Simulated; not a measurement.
**Ca_Al in AlN (F-43m), charge +1**

Aim: the structure, spin and electronic states of Ca_Al in AlN (F-43m) with charge +1. The model is a cell of 54 host atoms with 1 Al taken out and 1 Ca put in.

Main program and level: unnamed code; plane-wave PAW DFT, r2SCAN; relaxation and single points of a defect supercell at fixed charge in a uniform background.

## (1) The structure

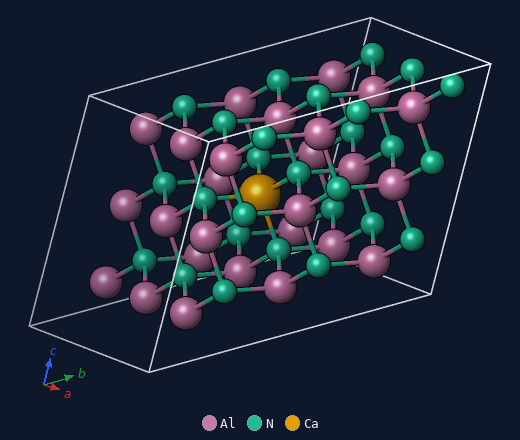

The cell as given, slightly off an axis (aluminium pink, nitrogen teal, calcium orange).

The cell holds 54 atoms: 26 Al, 27 N and 1 Ca. Its edges and angles: a = 9.269 Å, b = 9.269 Å, c = 9.269 Å, α = 60.0°, β = 60.0°, γ = 60.0°. It derives from AlN (space group F-43m). Nearest the centre at fractional (0.333, 0.667, 0.667): Ca35 at 0.00 Å, N34 at 1.89 Å, N30 at 1.89 Å, N18 at 1.89 Å, N36 at 1.89 Å, Al23 at 3.09 Å, Al31 at 3.09 Å, Al5 at 3.09 Å. The cell carries charge +1.

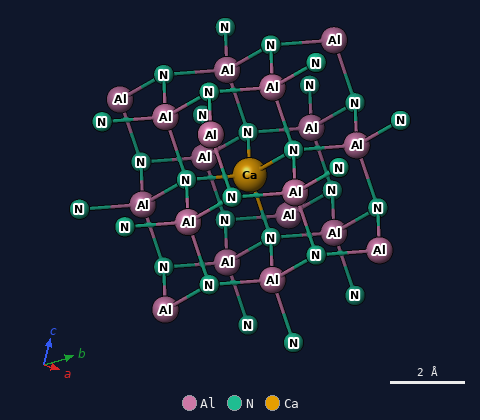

The atoms within 5 Å of the centre.

Structure file:

```xyz
54
Lattice="0.0000 6.5542 6.5542 6.5542 0.0000 6.5542 6.5542 6.5542 0.0000" Properties=species:S:1:pos:R:3 pbc="T T T"
Al    0.0000    0.0000    0.0000
N     1.0924    1.0924    1.0924
Al    2.1847    2.1847    0.0000
N     3.2771    3.2771    1.0924
Al    4.3695    4.3695    0.0000
N     5.4618    5.4618    1.0924
Al    2.1847    0.0000    2.1847
N     3.2771    1.0924    3.2771
Al    4.3695    2.1847    2.1847
N     5.4618    3.2771    3.2771
Al    6.5542    4.3695    2.1847
N     7.6466    5.4618    3.2771
Al    4.3695    0.0000    4.3695
N     5.4618    1.0924    5.4618
Al    6.5542    2.1847    4.3695
N     7.6466    3.2771    5.4618
Al    8.7389    4.3695    4.3695
N     9.8313    5.4618    5.4618
Al    0.0000    2.1847    2.1847
N     1.0924    3.2771    3.2771
Al    2.1847    4.3695    2.1847
N     3.2771    5.4618    3.2771
Al    4.3695    6.5542    2.1847
N     5.4618    7.6466    3.2771
Al    2.1847    2.1847    4.3695
N     3.2771    3.2771    5.4618
Al    4.3695    4.3695    4.3695
N     5.4618    5.4618    5.4618
Al    6.5542    6.5542    4.3695
N     7.6466    7.6466    5.4618
Al    4.3695    2.1847    6.5542
N     5.4618    3.2771    7.6466
Al    6.5542    4.3695    6.5542
N     7.6466    5.4618    7.6466
Ca    8.7389    6.5542    6.5542
N     9.8313    7.6466    7.6466
Al    0.0000    4.3695    4.3695
N     1.0924    5.4618    5.4618
Al    2.1847    6.5542    4.3695
N     3.2771    7.6466    5.4618
Al    4.3695    8.7389    4.3695
N     5.4618    9.8313    5.4618
Al    2.1847    4.3695    6.5542
N     3.2771    5.4618    7.6466
Al    4.3695    6.5542    6.5542
N     5.4618    7.6466    7.6466
Al    6.5542    8.7389    6.5542
N     7.6466    9.8313    7.6466
Al    4.3695    4.3695    8.7389
N     5.4618    5.4618    9.8313
Al    6.5542    6.5542    8.7389
N     7.6466    7.6466    9.8313
Al    8.7389    8.7389    8.7389
N     9.8313    9.8313    9.8313
```

The host's dielectric constants go in as inputs: 4.64 for the electrons alone, 8.51 with the ions, computed on the host (DFPT, PBEsol, on the r2SCAN cell), and a cell off the functional's own equilibrium shifts the ionic part.

The cell's shortest repeat is 9.3 Å.

## (2) Relaxing the atoms, r2SCAN

Random displacements of about 0.05 Å break the site symmetry at the start, so that the relaxation can reach a distorted minimum if there is one. Forces are taken at one point at (¼, ¼, ¼). The cell holds 1 electron fewer than the neutral one, with a uniform background that keeps it neutral on the whole.

The input, qp1.relax/input.yaml:

```yaml
crystal:
  lattice:
    - [0.0, 2.18472995, 2.18472995]
    - [2.18472995, 0.0, 2.18472995]
    - [2.18472995, 2.18472995, 0.0]
  atoms:
    - { symbol: Al, position: [0.0, 0.0, 0.0] }
    - { symbol: "N", position: [0.25, 0.25, 0.25] }
  supercell: [3, 3, 3]
  defects: [{ substitution: { at: 34, symbol: Ca } }]
total_charge: 1
basis:
  ecutwfc: 500
  xc_grid: 2
hamiltonian:
  xc: r2scan
  pseudopotentials: { kind: paw, paw: { folder: soft_1 } }
kpoints:
  mp_grid: { grid: [1, 1, 1], shift: [0.25, 0.25, 0.25] }
scf:
  occupations: { method: fixed }
  max_iter: 80
output:
  forces: true
  charged_corrections: { epsilon: 4.64, static_epsilon: 8.51 }
relax:
  f_tol: 0.02
  max_steps: 80
  random_displacement: { amplitude: 0.05, seed: 3035 }
checkpoint:
  write: "../qp1.relax.run"
  compress: false
  write_wavefunctions: true
  write_every: 100000
```

Started as:

```
> dft run input.yaml --threads 4 --pin off --max-ram 7536MiB --backend cpu --events-out ev --progress --plain --runs-dir out
```

Numbers of over 12 decimals in the logs are rounded to 6 here.

The log of the run:

```text
[... repeated set-up lines and file paths are left out, and long positions are rounded to six places ...]
Engine: dft, aarch64-unknown-linux-gnu
Pseudopotentials: kind: paw
Pseudopotential: Al, paw, valence charge 3, recommended cutoff 500 eV (meta_gga), soft_1/Al.paw
Pseudopotential: N, paw, valence charge 5, recommended cutoff 500 eV (meta_gga), soft_1/N.paw
Pseudopotential: Ca, paw, valence charge 10, recommended cutoff 500 eV (meta_gga), soft_1/Ca.paw
Functional definition: r2SCAN
  parameter k0 = 0.174
  parameter k1 = 0.065
  parameter a1 = 4.9479
  exchange = r2scan_x(k0 = k0, k1 = k1, a1 = a1)
  correlation = r2scan_c
Crystal: 54 atoms, lattice volume = 563.102 Å³
Basis set: ecut = 500 eV, 14331 PW (Γ), exchange–correlation on 144×144×144 points (8 copies of the dense FFT grid, shifted against one another)
Bands: 165, of which v1, the nominal top of the filled ones, is band 111 counted from 1 (110 counted from 0)
Symmetry: 1 space group operations
k-points: 1
Non-local potential: Al, projectors of the file, l = 0: 2, l = 1: 2, l = 2: 1
Non-local potential: N, projectors of the file, l = 0: 2, l = 1: 2, l = 2: 1
Non-local potential: Ca, projectors of the file, l = 0: 3, l = 1: 2, l = 2: 2
PAW form: soft (Blöchl's): semilocal exchange-correlation on the pseudo side does not see the compensation charge
PAW frozen core: Al, regenerated for the run's functional (the file was generated under x = pbe(κ = 0.804, μ = 0.219515), c = pbe(β = 0.066725))
PAW frozen core: N, regenerated for the run's functional (the file was generated under x = pbe(κ = 0.804, μ = 0.219515), c = pbe(β = 0.066725))
PAW frozen core: Ca, regenerated for the run's functional (the file was generated under x = pbe(κ = 0.804, μ = 0.219515), c = pbe(β = 0.066725))
PAW one-centre angular grid: Al, 302 points (default); XC on 160 Gauss nodes
PAW one-centre angular grid: N, 302 points (default); XC on 160 Gauss nodes
PAW one-centre angular grid: Ca, 302 points (default); XC on 160 Gauss nodes
Initial density: superposition of atomic densities (chi_scale 0.1, normalization cell, long waves kept (reshape's long-wave potential 0.19 eV rms))
Initial wavefunctions: pseudopotential atomic-orbital guess
Functional: x = r2scan, c = r2scan; τ floored in thin density (d = 2e-4 eV/Å³)
SCF iter   1: F=—  HF=-26382.392190 eV  |F-HF|=—  |Δ(HF+E_count)|=         —  Δρ=1.40e-1  dr2=1.63e2  dr2_τ=1.51e1  ethr=3.10e-3  ⟨swp⟩=8.0  Hψ=723  notcnv=0  defer=52
preconditioner: auto → Resta (q_TF=auto, 2.336 Å⁻¹)  ε∞=3.3  [insulator: Δε(μ)=0.135 eV  Ē_g=15.036 eV  n_scr=112 (ndim 8)  ℏωp=22.9 eV  f_vac=0.000  ε∞_Penn≈3.3]
SCF iter   2: F=—  HF=-26341.553857 eV  |F-HF|=—  |Δ(HF+E_count)|=    4.08e1  Δρ=5.35e-2  dr2=1.44e1  dr2_τ=3.23e0  ethr=3.10e-3  ⟨swp⟩=6.0  Hψ=335  notcnv=0  defer=50
SCF iter   3: F=—  HF=-26344.328027 eV  |F-HF|=—  |Δ(HF+E_count)|=    2.77e0  Δρ=4.09e-2  dr2=1.03e1  dr2_τ=8.61e-1  ethr=3.10e-3  ⟨swp⟩=2.0  Hψ=264  notcnv=0  defer=49
SCF iter   4: F=—  HF=-26344.446238 eV  |F-HF|=—  |Δ(HF+E_count)|=   1.18e-1  Δρ=3.37e-2  dr2=8.37e0  dr2_τ=7.42e-1  ethr=3.10e-3  ⟨swp⟩=3.0  Hψ=233  notcnv=0  defer=51
SCF iter   5: F=—  HF=-26343.835833 eV  |F-HF|=—  |Δ(HF+E_count)|=   6.10e-1  Δρ=2.47e-2  dr2=5.07e0  dr2_τ=2.36e-1  ethr=3.10e-3  ⟨swp⟩=2.0  Hψ=175  notcnv=0  defer=52
SCF iter   6: F=—  HF=-26343.570262 eV  |F-HF|=—  |Δ(HF+E_count)|=   2.66e-1  Δρ=1.64e-2  dr2=2.30e0  dr2_τ=1.50e-1  ethr=2.29e-3  ⟨swp⟩=2.0  Hψ=120  notcnv=0  defer=51
SCF iter   7: F=—  HF=-26343.632185 eV  |F-HF|=—  |Δ(HF+E_count)|=   6.19e-2  Δρ=2.63e-2  dr2=6.03e0  dr2_τ=2.97e-1  ethr=1.04e-3  ⟨swp⟩=2.0  Hψ=118  notcnv=0  defer=52  recentre
SCF iter   8: F=—  HF=-26343.488714 eV  |F-HF|=—  |Δ(HF+E_count)|=   1.43e-1  Δρ=1.51e-2  dr2=1.90e0  dr2_τ=3.87e-2  ethr=1.04e-3  ⟨swp⟩=2.0  Hψ=117  notcnv=0  defer=49
SCF iter   9: F=—  HF=-26343.571897 eV  |F-HF|=—  |Δ(HF+E_count)|=   8.32e-2  Δρ=1.60e-2  dr2=2.04e0  dr2_τ=9.36e-2  ethr=8.54e-4  ⟨swp⟩=2.0  Hψ=117  notcnv=0  defer=49
SCF iter  10: F=—  HF=-26343.494085 eV  |F-HF|=—  |Δ(HF+E_count)|=   7.78e-2  Δρ=1.41e-2  dr2=1.58e0  dr2_τ=2.05e-2  ethr=8.54e-4  ⟨swp⟩=1.0  Hψ=173  notcnv=0  defer=49
SCF iter  11: F=—  HF=-26343.504753 eV  |F-HF|=—  |Δ(HF+E_count)|=   1.07e-2  Δρ=1.83e-2  dr2=2.82e0  dr2_τ=1.27e-1  ethr=7.11e-4  ⟨swp⟩=2.0  Hψ=117  notcnv=0  defer=49
SCF iter  12: F=—  HF=-26343.449731 eV  |F-HF|=—  |Δ(HF+E_count)|=   5.50e-2  Δρ=1.33e-2  dr2=1.48e0  dr2_τ=1.79e-2  ethr=7.11e-4  ⟨swp⟩=1.0  Hψ=116  notcnv=0  defer=49
SCF iter  13: F=—  HF=-26343.436264 eV  |F-HF|=—  |Δ(HF+E_count)|=   1.35e-2  Δρ=8.65e-3  dr2=6.34e-1  dr2_τ=3.70e-2  ethr=6.65e-4  ⟨swp⟩=1.0  Hψ=116  notcnv=0  defer=49
SCF iter  14: F=—  HF=-26343.433832 eV  |F-HF|=—  |Δ(HF+E_count)|=   2.43e-3  Δρ=7.41e-3  dr2=4.46e-1  dr2_τ=4.94e-3  ethr=2.85e-4  ⟨swp⟩=1.0  Hψ=116  notcnv=0  defer=49
SCF iter  15: F=—  HF=-26343.440519 eV  |F-HF|=—  |Δ(HF+E_count)|=   6.69e-3  Δρ=1.40e-2  dr2=1.54e0  dr2_τ=7.08e-2  ethr=2.01e-4  ⟨swp⟩=1.0  Hψ=116  notcnv=0  defer=49  recentre
SCF iter  16: F=—  HF=-26343.432189 eV  |F-HF|=—  |Δ(HF+E_count)|=   8.33e-3  Δρ=7.34e-3  dr2=4.26e-1  dr2_τ=2.04e-2  ethr=2.01e-4  ⟨swp⟩=1.0  Hψ=116  notcnv=0  defer=49
SCF iter  17: F=—  HF=-26343.432240 eV  |F-HF|=—  |Δ(HF+E_count)|=   5.09e-5  Δρ=8.14e-3  dr2=5.32e-1  dr2_τ=7.13e-3  ethr=1.92e-4  ⟨swp⟩=1.0  Hψ=116  notcnv=0  defer=49
SCF iter  18: F=—  HF=-26343.429361 eV  |F-HF|=—  |Δ(HF+E_count)|=   2.88e-3  Δρ=1.40e-3  dr2=1.09e-2  dr2_τ=5.77e-4  ethr=1.92e-4  ⟨swp⟩=1.0  Hψ=116  notcnv=0  defer=49
SCF iter  19: F=—  HF=-26343.430982 eV  |F-HF|=—  |Δ(HF+E_count)|=   1.62e-3  Δρ=6.23e-3  dr2=3.09e-1  dr2_τ=1.05e-2  ethr=4.89e-6  ⟨swp⟩=1.0  Hψ=116  notcnv=0  defer=49
SCF iter  20: F=—  HF=-26343.429192 eV  |F-HF|=—  |Δ(HF+E_count)|=   1.79e-3  Δρ=4.92e-4  dr2=1.45e-3  dr2_τ=6.73e-4  ethr=4.89e-6  ⟨swp⟩=2.0  Hψ=117  notcnv=0  defer=50
SCF iter  21: F=—  HF=-26343.429287 eV  |F-HF|=—  |Δ(HF+E_count)|=   9.56e-5  Δρ=1.90e-3  dr2=2.32e-2  dr2_τ=1.02e-3  ethr=6.52e-7  ⟨swp⟩=2.0  Hψ=277  notcnv=0  defer=49  recentre
SCF iter  22: F=—  HF=-26343.429158 eV  |F-HF|=—  |Δ(HF+E_count)|=   1.29e-4  Δρ=2.18e-3  dr2=3.78e-2  dr2_τ=1.37e-3  ethr=6.52e-7  ⟨swp⟩=2.0  Hψ=228  notcnv=0  defer=49
SCF iter  23: F=—  HF=-26343.428962 eV  |F-HF|=—  |Δ(HF+E_count)|=   1.96e-4  Δρ=1.08e-3  dr2=9.32e-3  dr2_τ=4.10e-4  ethr=6.52e-7  ⟨swp⟩=2.0  Hψ=117  notcnv=0  defer=49
SCF iter  24: F=—  HF=-26343.428924 eV  |F-HF|=—  |Δ(HF+E_count)|=   3.82e-5  Δρ=2.56e-4  dr2=4.19e-4  dr2_τ=2.28e-5  ethr=6.52e-7  ⟨swp⟩=1.0  Hψ=116  notcnv=0  defer=49
[...]
relax step  24: F+E_penalty+E_count = -26349.07445247 eV  Δ(F+E_penalty+E_count) = -2.275e-7 eV  max|allowed force component| = 1.866e-2 eV/Å  Δτ_max = 0.0000 Å  (4 SCF iters, accepted)
SCF iter   1: F=—  HF=-26349.076013 eV  |F-HF|=—  |Δ(HF+E_count)|=         —  Δρ=3.57e-3  dr2=1.26e-1  dr2_τ=6.53e-3  ethr=1.13e-3  ⟨swp⟩=3.0  Hψ=215  notcnv=0  defer=49
SCF iter   2: F=—  HF=-26349.169483 eV  |F-HF|=—  |Δ(HF+E_count)|=   9.35e-2  Δρ=1.09e-2  dr2=1.13e0  dr2_τ=6.01e-2  ethr=5.66e-5  ⟨swp⟩=2.0  Hψ=258  notcnv=0  defer=52
SCF iter   3: F=—  HF=-26349.089997 eV  |F-HF|=—  |Δ(HF+E_count)|=   7.95e-2  Δρ=4.96e-3  dr2=2.40e-1  dr2_τ=1.01e-2  ethr=5.66e-5  ⟨swp⟩=2.0  Hψ=200  notcnv=0  defer=52
SCF iter   4: F=—  HF=-26349.079686 eV  |F-HF|=—  |Δ(HF+E_count)|=   1.03e-2  Δρ=3.82e-3  dr2=1.43e-1  dr2_τ=4.58e-3  ethr=5.66e-5  ⟨swp⟩=2.0  Hψ=117  notcnv=0  defer=49
SCF iter   5: F=—  HF=-26349.074910 eV  |F-HF|=—  |Δ(HF+E_count)|=   4.78e-3  Δρ=3.13e-4  dr2=8.59e-4  dr2_τ=3.00e-5  ethr=5.66e-5  ⟨swp⟩=1.0  Hψ=116  notcnv=0  defer=49
SCF iter   6: F=—  HF=-26349.074922 eV  |F-HF|=—  |Δ(HF+E_count)|=   1.14e-5  Δρ=5.68e-4  dr2=3.11e-3  dr2_τ=1.09e-4  ethr=3.87e-7  ⟨swp⟩=2.0  Hψ=154  notcnv=0  defer=49
SCF iter   7: F=—  HF=-26349.074859 eV  |F-HF|=—  |Δ(HF+E_count)|=   6.22e-5  Δρ=1.07e-4  dr2=1.04e-4  dr2_τ=4.01e-6  ethr=3.87e-7  ⟨swp⟩=1.0  Hψ=116  notcnv=0  defer=49
SCF iter   8: F=—  HF=-26349.074839 eV  |F-HF|=—  |Δ(HF+E_count)|=   2.05e-5  Δρ=3.25e-4  dr2=1.06e-3  dr2_τ=3.28e-5  ethr=4.67e-8  ⟨swp⟩=2.0  Hψ=117  notcnv=0  defer=49  recentre
SCF iter   9: F=—  HF=-26349.074828 eV  |F-HF|=—  |Δ(HF+E_count)|=   1.12e-5  Δρ=4.13e-5  dr2=1.56e-5  dr2_τ=6.02e-7  ethr=4.67e-8  ⟨swp⟩=2.0  Hψ=117  notcnv=0  defer=49
SCF iter  10: F=—  HF=-26349.074573 eV  |F-HF|=—  |Δ(HF+E_count)|=   2.54e-4  Δρ=2.11e-5  dr2=4.23e-6  dr2_τ=1.95e-7  ethr=7.03e-9  ⟨swp⟩=1.0  Hψ=165  notcnv=0  defer=49
SCF iter  11: F=—  HF=-26349.074573 eV  |F-HF|=—  |Δ(HF+E_count)|=   8.03e-8  Δρ=1.43e-5  dr2=2.01e-6  dr2_τ=3.20e-8  ethr=1.90e-9  ⟨swp⟩=1.0  Hψ=116  notcnv=0  defer=49
SCF iter  12: F=—  HF=-26349.074573 eV  |F-HF|=—  |Δ(HF+E_count)|=   2.48e-8  Δρ=3.83e-6  dr2=1.38e-7  dr2_τ=7.52e-9  ethr=9.07e-10  ⟨swp⟩=1.0  Hψ=116  notcnv=0  defer=49
SCF iter  13: F=-26349.074573 eV  HF=-26349.074573 eV  |F-HF|=4.28e-9  |Δ(HF+E_count)|=   5.03e-9  Δρ=8.30e-7  dr2=5.58e-9  dr2_τ=6.79e-10  ethr=4.50e-11  ⟨swp⟩=3.0  Hψ=359  notcnv=0
SCF 25 converged in 13 iterations: F = -26349.074573 eV  dr2 = 5.58e-9
relax step  25: F+E_penalty+E_count = -26349.07457314 eV  Δ(F+E_penalty+E_count) = -1.207e-4 eV  max|allowed force component| = 8.495e-3 eV/Å  Δτ_max = 0.0049 Å  (13 SCF iters, accepted)
NSCF: frozen V_eff on 1 k-points
the band table was solved once a step of the walk had ended and its energy, with any forces and stress, was formed, with the checks that follow a solve (924 applications of the Hamiltonian). They found nothing against the state; [...]
iter 1 solved again at ethr=2.24e-12 eV; its pass at ethr=3.10e-3 eV (dr2=4.97e-9 eV) is discarded
SCF iter   1: F=—  HF=-26349.074573 eV  |F-HF|=—  |Δ(HF+E_count)|=         —  Δρ=8.30e-7  dr2=5.58e-9  dr2_τ=6.79e-10  ethr=2.24e-12  ⟨swp⟩=1.0  Hψ=459  notcnv=0
SCF iter   2: F=—  HF=-26349.074573 eV  |F-HF|=—  |Δ(HF+E_count)|=   8.79e-9  Δρ=7.18e-6  dr2=5.07e-7  dr2_τ=1.90e-8  ethr=2.24e-12  ⟨swp⟩=3.0  Hψ=281  notcnv=0  recentre
SCF iter   3: F=-26349.074573 eV  HF=-26349.074573 eV  |F-HF|=1.43e-8  |Δ(HF+E_count)|=   8.53e-9  Δρ=1.35e-6  dr2=1.67e-8  dr2_τ=7.36e-10  ethr=2.24e-12  ⟨swp⟩=1.0  Hψ=376  notcnv=0
SCF 26 converged in 3 iterations: F = -26349.074573 eV  dr2 = 1.67e-8
NSCF: frozen V_eff on 1 k-points
the band table was solved once a step of the walk had ended and its energy, with any forces and stress, was formed, with the checks that follow a solve (644 applications of the Hamiltonian). They found nothing against the state; [...]
SCF converged after 3 iterations
Free energy (F): -26349.074573 eV
Harris-Foulkes:  -26349.074573 eV  (|F-HF|=1.43e-8)
Internal energy: -26349.074573 eV  (E = F + TS)
E sigma→0 (E₀):  -26349.074573 eV
Fermi energy:    7.229636 eV
--- Per-component energies (eV) ---
  E_band       = 211.530114
  E_kinetic    = 4492.704580
  E_local      = -6383.585513  (includes V_loc(G=0)·N_el)
  E_nonlocal   = 1260.308475
  E_hartree    = 2357.264311
  E_xc         = -2683.534143
  E_vxc        = -3319.130999  (∫ρ·V_xc dr)
  E_paw        = -16731.771573  (= ΣΔE_a)
  E_vpaw       = -731.847312  (= ΣTr[D̂ρ^β])
  E_aug_tail   = -0.000116  (compensation charges beyond the density's cutoff)
  E_vtau       = 178.552517  (kinetic-family band-sum trace: ∫τ·v_τ [+ j·A + Jᵃ·Aᵃ] dr)
  E_ewald      = -8657.878868
  E_core_change = -2.581726  (= ΣΔE_core)
  E_smearing   = -0.000000  (= −TS)
  E_closure    = 0.000000  (closes the sum)
  E_deformation_potential = 17.526189  (in the stress; not in F)
  Σ components = -26349.074573   (vs F -26349.074573, Δ=0.00e0)
--- Forces (eV/Å), atoms counted from 1 ---
  atom   1  Al     0.00238308     0.00521799     0.00096076
  atom   2  N      0.00282442     0.00035497     0.00157024
  [... 2 atoms left out ...]
  atom   5  Al    -0.00162751    -0.00155863     0.00365510
  [... 7 atoms left out ...]
  atom  13  Al     0.00344099     0.00457650    -0.00039466
  [... 4 atoms left out ...]
  atom  18  N     -0.00293525     0.00207710    -0.00125119
  [... 4 atoms left out ...]
  atom  23  Al    -0.00096809     0.00139562    -0.00237126
  [... 6 atoms left out ...]
  atom  30  N     -0.00146880    -0.00142508     0.00125156
  atom  31  Al     0.00215060    -0.00226742     0.00178912
  [... 2 atoms left out ...]
  atom  34  N     -0.00421550     0.00063840    -0.00147844
  atom  35  Ca     0.00360153    -0.00341491     0.00400931
  atom  36  N      0.00057116     0.00258839    -0.00170247
  [... 16 atoms left out ...]
  atom  53  Al     0.00067844    -0.00314131     0.00107066
  [... 1 atom left out ...]
  max |Σ_I F_I| component: 6.68e-3 eV/Å
--- Charged-cell corrections in eV (Makov–Payne, q = +1.000 e, ε = 8.510) ---
  F (periodic)     = -26349.074573  (uncorrected; the corrections below are reported, never added to it)
  E_corr1          = +0.295917  (monopole, q²α_M/2εL)
  F Makov-Payne    = -26348.778656  (F + E_corr1; no measured alignment; for a localised charge, not one spread in a band: unchecked)
  no potential alignment in this run, which stands beside a crystal: run the host's input off dft write-host-input, and read the two finished runs by dft place-levels (neither reads a slab, a wire or a sheet, whose cell leaves a vacuum)
--- Band table (eV) ---
  k-point 0: bands = ["-32.1034", "-12.7628", "-12.6044", "-12.5473", [... 157 left out ...] "18.1612", "18.3719", "18.4208", "18.5406"]
--- Relaxed structure (25 steps of the walk, 21 accepted, 0 SCFs on fresh bases) ---
  F+E_penalty+E_count = -26349.07457314 eV   max|allowed force component| = 8.495e-3 eV/Å
  atoms:
    - { symbol: Al, position: [0.000963, -0.002423, 0.002474] }
    - { symbol: N, position: [0.084671, 0.080720, 0.086525] }
    [... 2 atoms left out ...]
    - { symbol: Al, position: [-0.011113, 0.006494, 0.672776] }
    [... 7 atoms left out ...]
    - { symbol: Al, position: [-0.001205, 0.658594, 0.014827] }
    [... 4 atoms left out ...]
    - { symbol: N, position: [0.030754, 0.758583, 0.777730] }
    [... 4 atoms left out ...]
    - { symbol: Al, position: [0.334503, 0.001244, 0.666555] }
    [... 6 atoms left out ...]
    - { symbol: N, position: [0.419368, 0.395827, 0.759339] }
    - { symbol: Al, position: [0.336541, 0.666159, -0.003526] }
    [... 2 atoms left out ...]
    - { symbol: N, position: [0.446071, 0.767116, 0.358446] }
    - { symbol: Ca, position: [0.315443, 0.685558, 0.643826] }
    - { symbol: N, position: [0.424784, 0.758424, 0.753291] }
    [... 16 atoms left out ...]
    - { symbol: Al, position: [0.666439, 0.664591, 0.666934] }
    [... 1 atom left out ...]
```

Run time: 5.6 min. Hardware: 4 threads of Arm Neoverse V1, shared host; peak memory 1.2 GiB; 21 min of CPU time.

(Part 1 of 2 ends here.)

[Logs are printed without paths, hosts, clocks, repeated set-up lines and the standing remarks that a program may print on its own settings, such as how far it seeks lower states.]

[Hosts, paths, dates, database ids (printed as entryN), source tags and the programs' standing remarks are cut or masked in the printed files.]

[A defect's name tells the site on which it was built; relaxed atoms can leave that site.]

[For some hosts the program warned that the k-mesh of the response run may be too coarse for force constants and the static dielectric constant; such warnings are not shown here.]
